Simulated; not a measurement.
## Al8In7Sb17 (charge +1): geometry relaxation (part 1 of 3)

System: Al8In7Sb17 (defect cell, 32 atoms in the cell, total charge +1).
Method: DFT PBE, scalar-relativistic, plane waves, PAW, spin-polarised.

The structure derives from a Materials Project entry. It belongs to a series of runs on one base structure; here: Sb on a In site (c), charge +1, atoms relaxed at the host's cell.

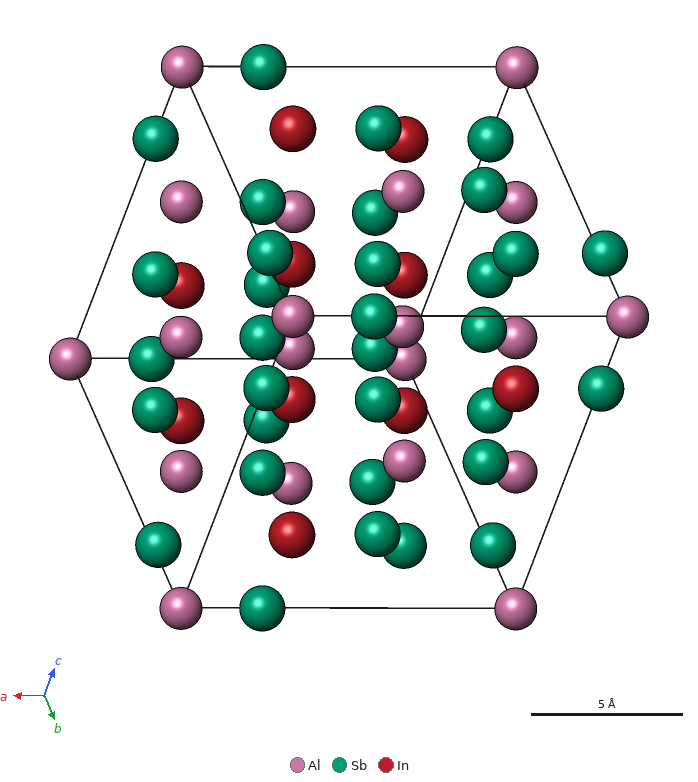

Figure 1. The input geometry (spheres-only view of the cell of the calculation, seen at an oblique angle).

Input:
```yaml
crystal:
  lattice:
    - [-9.076637343, 0.0, 6.4307108725]
    - [0.0, 9.076637343, -6.4307108725]
    - [0.0, -9.076637343, -6.4307108725]
  atoms:
    - { symbol: Al, position: [-0.0030544646, 0.2456899141, 0.7456804055] }
    - { symbol: Al, position: [9.5086e-06, 0.0043195945, 1.0012651299] }
    - { symbol: Al, position: [-0.0030544646, 0.4956804055, 0.4956899141] }
    - { symbol: Al, position: [9.5086e-06, 0.7512651299, 0.2543195945] }
    - { symbol: Al, position: [0.5030544646, 0.4987443787, -0.0012651299] }
    - { symbol: Al, position: [0.5030544646, 0.7487348701, 0.7487443787] }
    - { symbol: Al, position: [0.4999904914, 0.2543100859, 0.2512556213] }
    - { symbol: Al, position: [0.4999904914, 0.0012556213, 0.5043100859] }
    - { symbol: Sb, position: [0.25, 0.75, 0.0], spin: 0.2 }
    - { symbol: In, position: [0.25, 0.5016378806, 0.2507886049] }
    - { symbol: In, position: [0.25, 0.0007886049, 0.7516378806] }
    - { symbol: In, position: [0.25, 0.25, 0.5] }
    - { symbol: In, position: [0.7491507243, -0.0016378806, 0.2483621194] }
    - { symbol: In, position: [0.75, 0.25, 0.0] }
    - { symbol: In, position: [0.75, 0.75, 0.5] }
    - { symbol: In, position: [0.7508492757, 0.4992113951, 0.7492113951] }
    - { symbol: Sb, position: [-0.0082760242, 0.7626523286, 0.0126523286], spin: 0.2 }
    - { symbol: Sb, position: [-0.0006086226, 0.5090790269, 0.2580736337] }
    - { symbol: Sb, position: [-0.0006086226, 0.0080736337, 0.7590790269] }
    - { symbol: Sb, position: [-0.0013252432, 0.2568764692, 0.5068764692] }
    - { symbol: Sb, position: [0.5082760242, 0.0209283528, 0.2709283528], spin: 0.2 }
    - { symbol: Sb, position: [0.5006086226, 0.2586822563, 0.0096876495] }
    - { symbol: Sb, position: [0.5006086226, 0.7596876495, 0.5086822563] }
    - { symbol: Sb, position: [0.5013252432, 0.5082017123, 0.7582017123] }
    - { symbol: Sb, position: [0.25, 0.7373476714, 0.7290716472], spin: 0.2 }
    - { symbol: Sb, position: [0.25, 0.4790716472, 0.9873476714], spin: 0.2 }
    - { symbol: Sb, position: [0.25, 0.9917982877, 0.4931235308] }
    - { symbol: Sb, position: [0.25, 0.2431235308, 0.2417982877] }
    - { symbol: Sb, position: [0.7489946068, 0.9909209731, 0.9903123505] }
    - { symbol: Sb, position: [0.7510053932, 0.2413177437, 0.7419263663] }
    - { symbol: Sb, position: [0.7489946068, 0.7403123505, 0.2409209731] }
    - { symbol: Sb, position: [0.7510053932, 0.4919263663, 0.4913177437] }
  host:
    lattice:
      - [4.5383186715, 0.0, 0.0]
      - [0.0, 4.5383186715, 0.0]
      - [0.0, 0.0, 6.4307108725]
    atoms:
      - { symbol: Al, position: [0.0, 0.0, 0.0] }
      - { symbol: In, position: [0.5, 0.5, 0.5] }
      - { symbol: Sb, position: [0.0, 0.5, 0.2323865338] }
      - { symbol: Sb, position: [0.5, 0.0, 0.7676134662] }
total_charge: 1
basis:
  ecutwfc: 420
  xc_grid: 2
kpoints:
  mp_grid: { grid: [2, 2, 2], shift: [0.0, 0.0, 0.0] }
hamiltonian:
  xc: pbe
scf:
  occupations: { method: gaussian, width: 0.02 }
output:
  forces: true
  stress: false
  eigenvalues: true
  populations: true
  charged_corrections:
    defect_position: [0.25, 0.75, 0.0]
    epsilon: [[18.0148, 0.0, 0.0], [0.0, 18.0148, 0.0], [0.0, 0.0, 16.9512]]
  write_density: true
  write_potential: true
  elf: true
  volumetric_format: npy
magnetization:
  spin_polarized: true
relax:
  adjacent_minimum: "off"
  f_tol: 0.025
  max_steps: 45
```

Command:
```bash
dft run input.yaml --threads 4 --pin off --max-ram 10240MiB --backend cpu --events-out ev --progress --plain --runs-dir out
```

Output:
```
Engine: dft, x86_64-unknown-linux-gnu
Pseudopotentials: kind: paw
Pseudopotential: Al, paw, valence charge 3, recommended cutoff 420 eV (normal), Al.paw
Pseudopotential: Sb, paw, valence charge 15, recommended cutoff 420 eV (normal), Sb.paw
Pseudopotential: In, paw, valence charge 13, recommended cutoff 420 eV (normal), In.paw
Functional definition: PBE
  parameter kappa = 0.804
  parameter beta = 0.06672455060314922
  exchange = pbe_x(kappa = kappa, mu = beta*pi^2/3)
  correlation = pbe_c(beta = beta)
Crystal: 32 atoms, lattice volume = 1059.593 Å³
Basis set: ecut = 420 eV, 20833 PW (Γ), exchange–correlation on 150×150×150 points (8 copies of the dense FFT grid, shifted against one another)
Bands: 222, of which v1, the nominal top of the filled ones, is band 185 counted from 1 (184 counted from 0)
Symmetry: 8 space group operations
Space group: I-42m (ITA 121), of the structure as read, at distance tolerance 1.0e-4 Å
Magnetic group: BNS 121.327 (UNI 987), of the structure as read, at distance tolerance 1.0e-4 Å
k-points: 4 of 8
Non-local potential: Al, projectors of the file, l = 0: 2, l = 1: 2, l = 2: 1
Non-local potential: Sb, projectors of the file, l = 0: 2, l = 1: 2, l = 2: 2, l = 3: 2
Non-local potential: In, projectors of the file, l = 0: 2, l = 1: 2, l = 2: 2, l = 3: 2
PAW form: soft (Blöchl's): semilocal exchange-correlation on the pseudo side does not see the compensation charge
PAW one-centre angular grid: Al, 110 points (default); XC on 64 Gauss nodes
PAW one-centre angular grid: Sb, 590 points (default); XC on 64 Gauss nodes
PAW one-centre angular grid: In, 590 points (default); XC on 64 Gauss nodes
Initial density: superposition of atomic densities (chi_scale 0.1, normalization cell)
Starting moments: Σ|m| = 1 μB on 5 of 32 sites
Initial wavefunctions: pseudopotential atomic-orbital guess
Functional: x = pbe(κ = 0.804, μ = 0.2195149727645171), c = pbe(β = 0.06672455060314922)
iter 1 solved again at ethr=2.54e-3 eV; its pass at ethr=3.10e-3 eV (dr2=9.38e0 eV) is discarded
SCF iter   1: F=—  HF=-153732.828037 eV  |F-HF|=—  |Δ(HF+E_count)|=         —  Δρ=1.34e-2 (↑1.26e-2 ↓1.34e-2)  dr2=9.33e0  dr2_m=1.47e-1  M=0.352 μB ∫|m|=0.361 μB  β_m=0.30  ethr=2.54e-3  ⟨swp⟩=2.0  Hψ=9096  notcnv=0
preconditioner: auto → Resta (q_TF=auto, 2.288 Å⁻¹)  ε∞=3.3  [insulator: Δε(μ)=0.041 eV  Ē_g=10.602 eV  σ=0.020 eV  W_gap=0.58  n_scr=200 (ndim 8)  ℏωp=16.1 eV  f_vac=0.001  D(μ)=18.57/eV (n_scr^D=86)  ε∞_Penn≈3.3]
spin=Collinear: Resta preconditioning applied to the charge; magnetization (m = ρ↑ − ρ↓) channel mixes plain (no charge-response kernel on spin).
SCF iter   2: F=—  HF=-153731.840745 eV  |F-HF|=—  |Δ(HF+E_count)|=   9.87e-1  Δρ=9.91e-3 (↑9.37e-3 ↓9.91e-3)  dr2=4.61e0  dr2_m=7.21e-2  M=0.447 μB ∫|m|=0.463 μB  β_m=0.30  ethr=2.53e-3  ⟨swp⟩=2.9  Hψ=2039  notcnv=0
SCF iter   3: F=—  HF=-153731.079634 eV  |F-HF|=—  |Δ(HF+E_count)|=   7.61e-1  Δρ=3.30e-3 (↑3.14e-3 ↓3.30e-3)  dr2=4.58e-1  dr2_m=3.61e-2  M=0.462 μB ∫|m|=0.482 μB  β_m=0.30  ethr=1.25e-3  ⟨swp⟩=3.2  Hψ=2583  notcnv=0  defer=170
SCF iter   4: F=—  HF=-153731.053474 eV  |F-HF|=—  |Δ(HF+E_count)|=   2.62e-2  Δρ=1.70e-3 (↑1.70e-3 ↓1.60e-3)  dr2=6.22e-2  dr2_m=1.80e-2  M=0.478 μB ∫|m|=0.502 μB  β_m=0.30  ethr=1.24e-4  ⟨swp⟩=3.0  Hψ=2081  notcnv=0  defer=230
SCF iter   5: F=—  HF=-153731.075147 eV  |F-HF|=—  |Δ(HF+E_count)|=   2.17e-2  Δρ=1.18e-3 (↑1.18e-3 ↓1.06e-3)  dr2=1.60e-2  dr2_m=9.04e-3  M=0.488 μB ∫|m|=0.517 μB  β_m=0.30  ethr=1.69e-5  ⟨swp⟩=2.0  Hψ=2113  notcnv=0  defer=230
SCF iter   6: F=—  HF=-153731.089046 eV  |F-HF|=—  |Δ(HF+E_count)|=   1.39e-2  Δρ=7.37e-4 (↑6.93e-4 ↓7.37e-4)  dr2=2.52e-3  dr2_m=4.55e-3  M=0.494 μB ∫|m|=0.528 μB  β_m=0.30  ethr=4.34e-6  ⟨swp⟩=2.0  Hψ=3092  notcnv=0  defer=230
SCF iter   7: F=—  HF=-153731.093591 eV  |F-HF|=—  |Δ(HF+E_count)|=   4.54e-3  Δρ=4.99e-4 (↑4.93e-4 ↓4.99e-4)  dr2=4.78e-4  dr2_m=2.30e-3  M=0.497 μB ∫|m|=0.535 μB  β_m=1.00  ethr=6.84e-7  ⟨swp⟩=2.0  Hψ=2412  notcnv=0  defer=230
SCF iter   8: F=—  HF=-153731.094405 eV  |F-HF|=—  |Δ(HF+E_count)|=   8.14e-4  Δρ=7.33e-5 (↑7.33e-5 ↓7.07e-5)  dr2=1.18e-4  dr2_m=1.34e-5  M=0.500 μB ∫|m|=0.553 μB  β_m=0.30  ethr=1.30e-7  ⟨swp⟩=2.1  Hψ=2557  notcnv=0  defer=230
SCF iter   9: F=—  HF=-153731.094826 eV  |F-HF|=—  |Δ(HF+E_count)|=   4.21e-4  Δρ=3.42e-5 (↑3.04e-5 ↓3.42e-5)  dr2=4.77e-6  dr2_m=8.70e-6  M=0.500 μB ∫|m|=0.554 μB  β_m=0.30  ethr=3.19e-8  ⟨swp⟩=2.0  Hψ=2664  notcnv=0  defer=230
Mixer restart at iter 9: flushing history
spin-set hold released at iteration 9 (site moments contracting): the magnetisation degrees of freedom join the quasi-Newton model from the next iteration; the mixer history was flushed
SCF iter  10: F=—  HF=-153731.094957 eV  |F-HF|=—  |Δ(HF+E_count)|=   1.31e-4  Δρ=2.72e-5 (↑2.46e-5 ↓2.72e-5)  dr2=2.61e-6  dr2_m=5.73e-6  M=0.500 μB ∫|m|=0.556 μB  β_m=0.65  ethr=1.29e-9  ⟨swp⟩=18.1  Hψ=16308  notcnv=0
SCF iter  11: F=—  HF=-153731.095100 eV  |F-HF|=—  |Δ(HF+E_count)|=   1.43e-4  Δρ=6.39e-6 (↑6.20e-6 ↓6.39e-6)  dr2=1.64e-7  dr2_m=3.58e-7  M=0.500 μB ∫|m|=0.560 μB  β_m=0.82  ethr=7.06e-10  ⟨swp⟩=12.1  Hψ=15547  notcnv=0
SCF iter  12: F=—  HF=-153731.095102 eV  |F-HF|=—  |Δ(HF+E_count)|=   1.65e-6  Δρ=2.60e-6 (↑2.57e-6 ↓2.60e-6)  dr2=5.16e-8  dr2_m=5.95e-8  M=0.500 μB ∫|m|=0.561 μB  β_m=0.91  ethr=4.43e-11  ⟨swp⟩=10.0  Hψ=11236  notcnv=0
SCF iter  13: F=-153731.095102 eV  HF=-153731.095102 eV  |F-HF|=2.94e-9  |Δ(HF+E_count)|=   3.98e-7  Δρ=6.23e-7 (↑5.60e-7 ↓6.23e-7)  dr2=2.01e-8  dr2_m=1.87e-9  M=0.500 μB ∫|m|=0.561 μB  ethr=1.40e-11  ⟨swp⟩=10.0  Hψ=11208  notcnv=0
SCF 1 converged in 13 iterations: F = -153731.095102 eV  dr2 = 2.01e-8
  greatest PAW one-centre occupation: 0.996 electrons in one spin orbital (limit 2), on the Sb atom at site 8 (counted from 0), in its partial waves of l = 2
relax step   1: F+E_penalty+E_count = -153731.09510206 eV  Δ(F+E_penalty+E_count) = +0.000e0 eV  max|allowed force component| = 2.364e-1 eV/Å  Δτ_max = 0.0000 Å  (13 SCF iters, dr2 threshold 1.56e-5 eV, accepted)
Initial density: handed on by an earlier stage of this run
Starting moments: Σ|m| = 1 μB on 5 of 32 sites; this step starts from the density that it was given
Initial wavefunctions: those handed on with the density
iter 1 solved again at ethr=1.26e-5 eV; its pass at ethr=3.10e-3 eV (dr2=4.65e-2 eV) is discarded
SCF iter   1: F=—  HF=-153731.107671 eV  |F-HF|=—  |Δ(HF+E_count)|=         —  Δρ=1.74e-3 (↑1.03e-3 ↓1.74e-3)  dr2=4.93e-2  dr2_m=4.86e-3  M=0.496 μB ∫|m|=0.550 μB  β_m=0.30  ethr=1.26e-5  ⟨swp⟩=2.0  Hψ=5697  notcnv=0  defer=235
preconditioner: auto → Resta (q_TF=auto, 2.288 Å⁻¹)  ε∞=3.3  [insulator: Δε(μ)=0.044 eV  Ē_g=10.686 eV  σ=0.020 eV  W_gap=0.88  n_scr=200 (ndim 8)  ℏωp=16.1 eV  f_vac=0.059  D(μ)=8.64/eV (n_scr^D=42)  ε∞_Penn≈3.3]
spin=Collinear: Resta preconditioning applied to the charge; magnetization (m = ρ↑ − ρ↓) channel mixes plain (no charge-response kernel on spin).
SCF iter   2: F=—  HF=-153731.102622 eV  |F-HF|=—  |Δ(HF+E_count)|=   5.05e-3  Δρ=1.17e-3 (↑7.38e-4 ↓1.17e-3)  dr2=1.95e-2  dr2_m=2.48e-3  M=0.495 μB ∫|m|=0.545 μB  β_m=0.57  ethr=1.26e-5  ⟨swp⟩=2.0  Hψ=2360  notcnv=0  defer=235
SCF iter   3: F=—  HF=-153731.102389 eV  |F-HF|=—  |Δ(HF+E_count)|=   2.32e-4  Δρ=2.09e-4 (↑1.94e-4 ↓2.09e-4)  dr2=1.25e-3  dr2_m=7.55e-5  M=0.497 μB ∫|m|=0.545 μB  β_m=0.67  ethr=5.29e-6  ⟨swp⟩=2.0  Hψ=3010  notcnv=0  defer=235
SCF iter   4: F=—  HF=-153731.102987 eV  |F-HF|=—  |Δ(HF+E_count)|=   5.97e-4  Δρ=4.24e-5 (↑4.24e-5 ↓3.95e-5)  dr2=1.29e-4  dr2_m=4.42e-7  M=0.496 μB ∫|m|=0.541 μB  β_m=0.68  ethr=3.38e-7  ⟨swp⟩=2.0  Hψ=2175  notcnv=0  defer=235
SCF iter   5: F=—  HF=-153731.103003 eV  |F-HF|=—  |Δ(HF+E_count)|=   1.62e-5  Δρ=1.53e-5 (↑1.26e-5 ↓1.53e-5)  dr2=6.75e-6  dr2_m=5.19e-7  M=0.497 μB ∫|m|=0.542 μB  β_m=0.83  ethr=3.51e-8  ⟨swp⟩=2.0  Hψ=2061  notcnv=0  defer=235
SCF iter   6: F=-153731.103011 eV  HF=-153731.103011 eV  |F-HF|=4.55e-7  |Δ(HF+E_count)|=   7.87e-6  Δρ=3.61e-6 (↑3.61e-6 ↓3.55e-6)  dr2=8.80e-7  dr2_m=7.67e-9  M=0.497 μB ∫|m|=0.542 μB  ethr=9.47e-10  ⟨swp⟩=17.1  Hψ=15225  notcnv=0
SCF 2 converged in 6 iterations: F = -153731.103011 eV  dr2 = 8.80e-7
relax step   2: F+E_penalty+E_count = -153731.10301124 eV  Δ(F+E_penalty+E_count) = -7.909e-3 eV  max|allowed force component| = 2.155e-1 eV/Å  Δτ_max = 0.0898 Å  (6 SCF iters, dr2 threshold 3.49e-6 eV, accepted)
SCF iter   1: F=—  HF=-153731.129586 eV  |F-HF|=—  |Δ(HF+E_count)|=         —  Δρ=7.96e-4 (↑4.19e-4 ↓7.96e-4)  dr2=9.80e-3  dr2_m=1.10e-3  M=0.500 μB ∫|m|=0.552 μB  β_m=0.30  ethr=2.35e-5  ⟨swp⟩=4.0  Hψ=4131  notcnv=0  defer=235
preconditioner: auto → Resta (q_TF=auto, 2.288 Å⁻¹)  ε∞=3.3  [insulator: Δε(μ)=0.051 eV  Ē_g=10.680 eV  σ=0.020 eV  W_gap=0.93  n_scr=200 (ndim 8)  ℏωp=16.1 eV  f_vac=0.059  D(μ)=4.82/eV (n_scr^D=12)  ε∞_Penn≈3.3]
spin=Collinear: Resta preconditioning applied to the charge; magnetization (m = ρ↑ − ρ↓) channel mixes plain (no charge-response kernel on spin).
SCF iter   2: F=—  HF=-153731.128479 eV  |F-HF|=—  |Δ(HF+E_count)|=   1.11e-3  Δρ=5.24e-4 (↑3.01e-4 ↓5.24e-4)  dr2=3.67e-3  dr2_m=5.58e-4  M=0.500 μB ∫|m|=0.554 μB  β_m=0.55  ethr=2.66e-6  ⟨swp⟩=2.0  Hψ=2478  notcnv=0  defer=235
SCF iter   3: F=—  HF=-153731.128420 eV  |F-HF|=—  |Δ(HF+E_count)|=   5.94e-5  Δρ=9.90e-5 (↑8.95e-5 ↓9.90e-5)  dr2=2.15e-4  dr2_m=2.29e-5  M=0.500 μB ∫|m|=0.556 μB  β_m=0.68  ethr=9.95e-7  ⟨swp⟩=2.0  Hψ=2977  notcnv=0  defer=235
SCF iter   4: F=—  HF=-153731.128858 eV  |F-HF|=—  |Δ(HF+E_count)|=   4.38e-4  Δρ=1.57e-5 (↑1.57e-5 ↓1.53e-5)  dr2=1.67e-5  dr2_m=9.16e-8  M=0.500 μB ∫|m|=0.557 μB  β_m=0.70  ethr=5.83e-8  ⟨swp⟩=2.0  Hψ=2536  notcnv=0  defer=235
iter 5 did not close the SCF: its close was put off for a magnetic moment that had not settled (scf_convergence_deferred on its scf_iter line)
SCF iter   5: F=-153731.128862 eV  HF=-153731.128861 eV  |F-HF|=1.22e-6  |Δ(HF+E_count)|=   3.16e-6  Δρ=6.45e-6 (↑5.01e-6 ↓6.45e-6)  dr2=1.13e-6  dr2_m=8.64e-8  M=0.500 μB ∫|m|=0.557 μB  β_m=0.85  ethr=7.87e-10  ⟨swp⟩=17.8  Hψ=15353  notcnv=0
SCF iter   6: F=-153731.128862 eV  HF=-153731.128862 eV  |F-HF|=7.87e-8  |Δ(HF+E_count)|=   1.38e-6  Δρ=1.33e-6 (↑1.33e-6 ↓1.24e-6)  dr2=1.09e-7  dr2_m=1.03e-9  M=0.500 μB ∫|m|=0.557 μB  ethr=3.05e-10  ⟨swp⟩=7.0  Hψ=11000  notcnv=0
SCF 3 converged in 6 iterations: F = -153731.128862 eV  dr2 = 1.09e-7
relax step   3: F+E_penalty+E_count = -153731.12886242 eV  Δ(F+E_penalty+E_count) = -2.585e-2 eV  max|allowed force component| = 8.007e-3 eV/Å  Δτ_max = 0.0421 Å  (6 SCF iters, dr2 threshold 2.90e-6 eV, accepted)
iter 1 solved again at ethr=2.95e-11 eV; its pass at ethr=3.10e-3 eV (dr2=1.09e-7 eV) is discarded
SCF iter   1: F=—  HF=-153731.128862 eV  |F-HF|=—  |Δ(HF+E_count)|=         —  Δρ=1.33e-6 (↑1.33e-6 ↓1.23e-6)  dr2=1.09e-7  dr2_m=1.03e-9  M=0.500 μB ∫|m|=0.557 μB  β_m=0.30  ethr=2.95e-11  ⟨swp⟩=1.0  Hψ=4160  notcnv=0
preconditioner: auto → Resta (q_TF=auto, 2.288 Å⁻¹)  ε∞=3.3  [insulator: Δε(μ)=0.051 eV  Ē_g=10.677 eV  σ=0.020 eV  W_gap=0.93  n_scr=200 (ndim 8)  ℏωp=16.1 eV  f_vac=0.059  D(μ)=4.57/eV (n_scr^D=12)  ε∞_Penn≈3.3]
spin=Collinear: Resta preconditioning applied to the charge; magnetization (m = ρ↑ − ρ↓) channel mixes plain (no charge-response kernel on spin).
iter 2 did not close the SCF: its close was put off for a magnetic moment that had not settled (scf_convergence_deferred on its scf_iter line)
SCF iter   2: F=-153731.128862 eV  HF=-153731.128862 eV  |F-HF|=7.24e-8  |Δ(HF+E_count)|=   3.45e-8  Δρ=9.65e-7 (↑9.65e-7 ↓9.07e-7)  dr2=5.69e-8  dr2_m=5.96e-10  M=0.500 μB ∫|m|=0.557 μB  β_m=0.63  ethr=2.71e-11  ⟨swp⟩=6.8  Hψ=9280  notcnv=0
SCF iter   3: F=-153731.128862 eV  HF=-153731.128862 eV  |F-HF|=1.24e-8  |Δ(HF+E_count)|=   7.92e-8  Δρ=3.15e-7 (↑3.15e-7 ↓3.09e-7)  dr2=7.85e-9  dr2_m=4.20e-11  M=0.500 μB ∫|m|=0.557 μB  ethr=1.54e-11  ⟨swp⟩=6.9  Hψ=10207  notcnv=0
SCF 4 converged in 3 iterations: F = -153731.128862 eV  dr2 = 7.85e-9
relax step   4: F+E_penalty+E_count = -153731.12886247 eV  Δ(F+E_penalty+E_count) = -4.747e-8 eV  max|allowed force component| = 7.990e-3 eV/Å  Δτ_max = 0.0000 Å  (3 SCF iters, accepted)
```

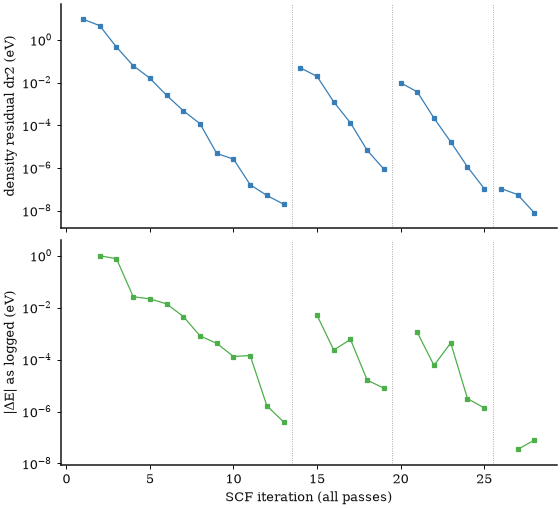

Figure 2. Convergence of the self-consistent field: density residual dr2 and size of the energy change against the SCF iteration. The dotted lines part the SCF passes of the relaxation: geometry steps, rejected trials and re-solves on a re-selected basis. The passes take 13, 6, 6 and 3 iterations.

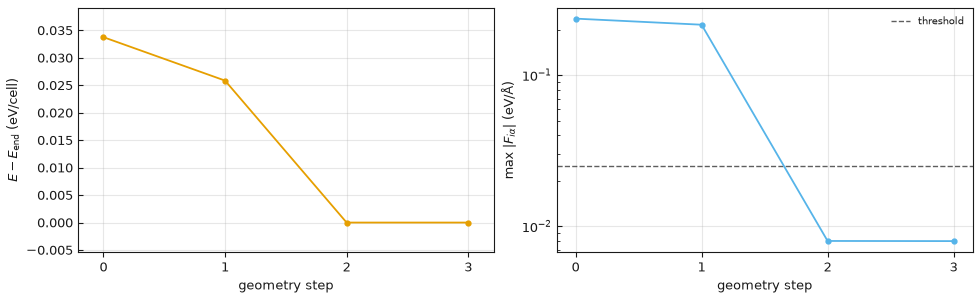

Figure 3. Progress of the relaxation, step by step (the first geometry is step 0 here and step 1 in the log).

Time and hardware: the PBE relaxation behind this (32 atoms in its input) took 5.1 min of wall time on 4 threads of Intel Xeon at 2.5 GHz (Skylake/Cascade Lake), with a peak memory of 4.7 GiB. The machine was shared, so the time is rough. The program was a development build.
